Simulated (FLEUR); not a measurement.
## A series of single points on Ca

System: Ca (Fm-3m, 1 atom in the cell).
Method: Kohn-Sham DFT of a periodic cell, RPBE, all-electron, no spin polarisation (FLEUR MaX-R8.1 (later development tree)).

The 5 runs differ only in the geometry, by an even scaling of the cell at fixed fractional positions. The structure derives from an entry of the Crystallography Open Database.

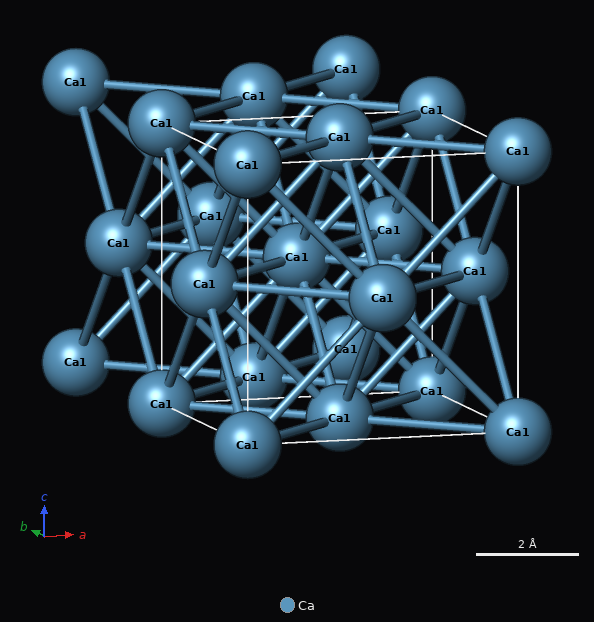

Figure 1. The structure of run 3 (ball-and-stick view of the cell 4 times as large as that of the calculation, set on its symmetry axes, repeated 1 × 2 × 1, seen slightly off an axis; atoms are numbered from 1 in the order of the input).

## Input of run 3
```
<?xml version="1.0" encoding="UTF-8" standalone="no"?>
<fleurInput fleurInputVersion="0.39">
   <comment>
      Ca                                                                                                  
   </comment>
   <calculationSetup>
      <cutoffs Kmax="4.1" Gmax="12.7" GmaxXC="12.7" numbands="0"/>
      <scfLoop itmax="60" minDistance="0.00001" maxIterBroyd="15" imix="Anderson" alpha="0.05" precondParam="0.0" spinf="2.0" sdNocoIR="T"/>
      <coreElectrons ctail="T" frcor="F" kcrel="0" coretail_lmax="0"/>
      <xcFunctional name="Rpbe" relativisticCorrections="F"/>
      <magnetism jspins="1"/>
      <soc l_soc="F" theta="0.0" phi="0.0" spav="F"/>
      <expertModes spex="0" secvar="F"/>
      <geometryOptimization l_f="F" forcealpha="1.0" forcemix="BFGS" epsdisp="0.00001" epsforce="0.00001"/>
      <ldaU l_linMix="F" mixParam="0.05" spinf="1.0"/>
   </calculationSetup>
   <cell>
      <bzIntegration valenceElectrons="10.0" mode="hist" fermiSmearingEnergy="0.00183747">
         <kPointListSelection listName="default-1"/>
         <!-- k-points included here -->
         <xi:include xmlns:xi="http://www.w3.org/2001/XInclude" href="kpts.xml"> </xi:include>
      </bzIntegration>
      <!-- symmetry operations included here -->
      <xi:include xmlns:xi="http://www.w3.org/2001/XInclude" href="sym.xml"> </xi:include>
      <bulkLattice scale="1.0">
         <bravaisMatrix>
            <row-1>    0.0000000000000000     5.2802727373573202     5.2802727373573202</row-1>
            <row-2>    5.2802727373573202     0.0000000000000000     5.2802727373573202</row-2>
            <row-3>    5.2802727373573202     5.2802727373573202     0.0000000000000000</row-3>
         </bravaisMatrix>
      </bulkLattice>
   </cell>
   <atomSpecies>
      <species name="Calcium (Ca)" element="Ca" atomicNumber="20">
         <mtSphere radius="2.66" gridPoints="879" logIncrement="0.014"/>
         <atomicCutoffs lmax="11" lnonsphr="8"/>
         <electronConfig flipSpins="F">
            <coreConfig>(1s1/2) (2s1/2) (2p1/2) (2p3/2)</coreConfig>
            <valenceConfig>(3s1/2) (3p1/2) (3p3/2) (4s1/2)</valenceConfig>
         </electronConfig>
         <energyParameters s="4" p="3" d="3" f="4"/>
         <lo type="SCLO" l="0" n="3" eDeriv="0"/>
         <lo type="HELO" l="1" n="4" eDeriv="0"/>
         <lo type="HELO" l="1" n="4" eDeriv="1"/>
         <lo type="SCLO" l="2" n="3" eDeriv="2"/>
         <lo type="SCLO" l="3" n="4" eDeriv="2"/>
      </species>
   </atomSpecies>
   <atomGroups>
      <atomGroup species="Calcium (Ca)">
         <relPos label="                   1">.0000000000 .0000000000 .0000000000</relPos>
         <force calculate="T" relaxXYZ="TTT"/>
      </atomGroup>
   </atomGroups>
   <output dos="F" band="F" slice="F">
      <checks vchk="F" cdinf="F"/>
      <bandDOS minEnergy="-.5*Htr" maxEnergy="0.5*Htr" sigma="0.015" storeEVData="T"/>
      <vacuumDOS vacdos="F" integ="F" star="F" nstars="0" locx1="0.0" locy1="0.0" locx2="0.0" locy2="0.0" nstm="0" tworkf="0.0"/>
      <unfoldingBand unfoldBand="F" supercellX="1" supercellY="1" supercellZ="1"/>
      <plotting iplot="0" polar="F">
         <plot TwoD="T" vec1="  1.0  0.0  0.0" vec2="  0.0  1.0  0.0" vec3="  0.0  0.0  1.0" zero="  0.0  0.0  0.0" file="plot"/>
      </plotting>
      <chargeDensitySlicing numkpt="0" minEigenval="0.0" maxEigenval="0.0" nnne="0" pallst="F"/>
      <specialOutput eonly="F"/>
      <moessbauerParams electricFieldGradient="T" isomerShift="T" coreHyperfine="T" valenceHyperfine="T"/>
      <magneticCircularDichroism mcd="F" energyLo="-10.0" energyUp="0.0"/>
   </output>
  <!-- We include the file relax.xml here to enable relaxations (see documentation) -->
  <xi:include xmlns:xi="http://www.w3.org/2001/XInclude" href="relax.xml"> <xi:fallback/> </xi:include>
</fleurInput>
```

Run 4 has the same physical settings and fractional positions; its lattice vectors (Å) are:
```
   0.000000    2.830970    2.830970
   2.830970    0.000000    2.830970
   2.830970    2.830970    0.000000
```

## Results, with one run withheld

| run | volume per atom (Å³) | free energy per atom, from the lowest run given (meV) |
| --- | --- | --- |
| 1 | 41.014 | 13.72 |
| 2 | 41.886 | 7.00 |
| 3 | 43.632 | 0.00 |
| 4 | 45.377 | ? |
| 5 | 46.250 | 3.00 |

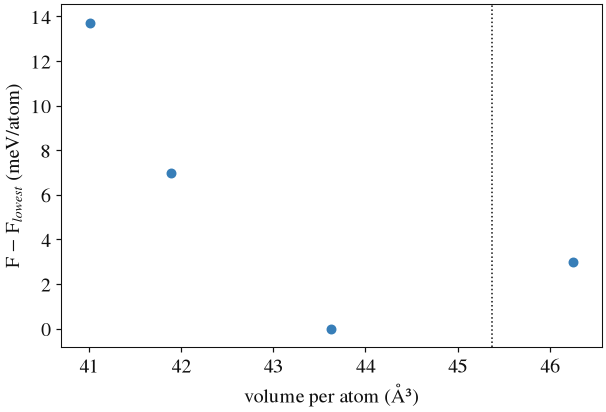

Figure 2. Free energy per atom of the runs given; the dotted line marks run 4.

Estimate the energy of run 4 from the others.

A quadratic polynomial in V^(−2/3) (the Birch–Murnaghan form), fitted to the 4 runs given, misses them by at most 0.02 meV per atom. With x = V^(−2/3) − 0.08132 Å⁻², it reads F = 1.2144 + 2389.3 x + 7.7393e+05 x² (meV per atom). At run 4 it gives 0.43 meV per atom, and the run itself gives 0.39. The fit has its minimum at 44.380 Å³ per atom, where V d²F/dV² gives 15.8 GPa: the bulk modulus at this level, since symmetry fixes the shape and the positions.

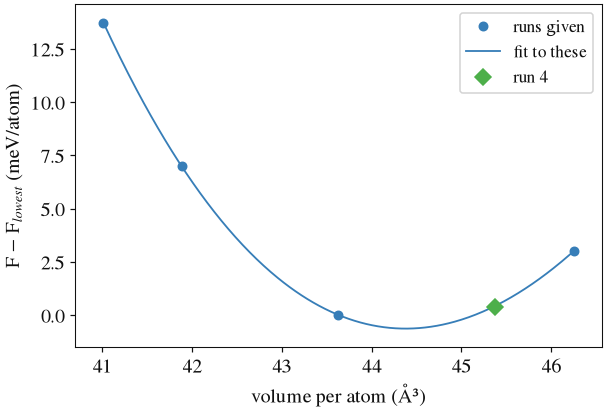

Figure 3. The fit and the withheld run.

## Output (run 4)
```
Welcome to FLEUR        (www.flapw.de)
      MaX-Release 8.1          (www.max-centre.eu)

 ========== k-point set info ==========
 Selected k-point list: default-1
 k-point list type: mesh
 8 x 8 x 8
 Number of k points: 29

 ------------Calculation Setup---------------------------
 Number of MPI-tasks      :            1
 Number of PE/node        :            1
 Number of OMP-threads    :            1
 Most efficient MPI parallelization for:
           1          29
 Additional eigenvalue parallelization possible
 Number of basis functions:          398
 Approximate size of matrices (H+S) per k-point:         0.002 GB
 --------------------------------------------------------

 Iteration:     1   Distance:       1.65485602 me/bohr^3

 Iteration:     2   Distance:       1.57304157 me/bohr^3

 Iteration:     3   Distance:       0.47272324 me/bohr^3

 Iteration:     4   Distance:       0.28817540 me/bohr^3

 Iteration:     5   Distance:       0.11330766 me/bohr^3

 Iteration:     6   Distance:       0.00679768 me/bohr^3

 Iteration:     7   Distance:       0.00566769 me/bohr^3

 Iteration:     8   Distance:       0.00031979 me/bohr^3

 Iteration:     9   Distance:       0.00031742 me/bohr^3

 Iteration:    10   Distance:       0.00000705 me/bohr^3

 ********************************************************************
 Run finished successfully
 Stop message:
   all done
 ********************************************************************
```

Wall times: RPBE equation of state (4 runs), 20 to 24 s each; RPBE band structure, 27 s. They ran on one thread of Arm Neoverse N1. Launch command of the longest: `inpgen -f crystal.txt -profile fastHighL; fleur_MPI; fleur_MPI (bands)`. This isn't a like-for-like benchmark. The hosts were shared, so the times are rough.
